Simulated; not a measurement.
# Where the states of PtTe lie

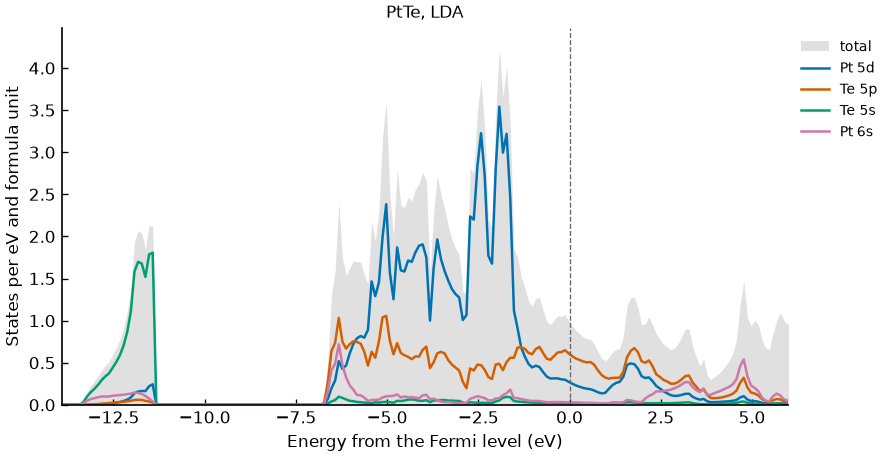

PtTe in the trigonal space group R3̄m, with a = 3.963 Å and c = 19.983 Å. Calculated with the LDA functional (a plane-wave cutoff of 420 eV and 8 × 8 × 8 k-points); the density of states was taken on 12 × 12 × 12 k-points. Zero is the Fermi level. Much of the empty weight without a curve is what the projection leaves unassigned; the run counts them as Pt 6p, though other empty shells have a part in them.

At the Fermi level lie 0.98 states per eV and formula unit, mostly Te 5p (61 %) with Pt 5d (27 %). From the Fermi level filled states run without a break down to −6.7 eV; the lowest 1 eV of this range is a mix of Te 5p (45 %), Pt 5d (31 %) and Pt 6s (20 %). Between −6.7 and 0 eV lie 8.9 filled Pt 5d states per atom, on average at −3.3 eV. The highest peak of filled states in the plot, at about −1.9 eV, is mainly Pt 5d (80 %) with Te 5p (13 %).

Spin–orbit coupling is left out; with Pt and Te it would split and shift some states.

Cost of the run (SCF and DOS, LDA, TePt, 4 atoms, k-mesh 8×8×8, cutoff 420 eV, dense mesh 12×12×12): 13 s of wall time on 4 threads of Arm Neoverse V1, shared host.
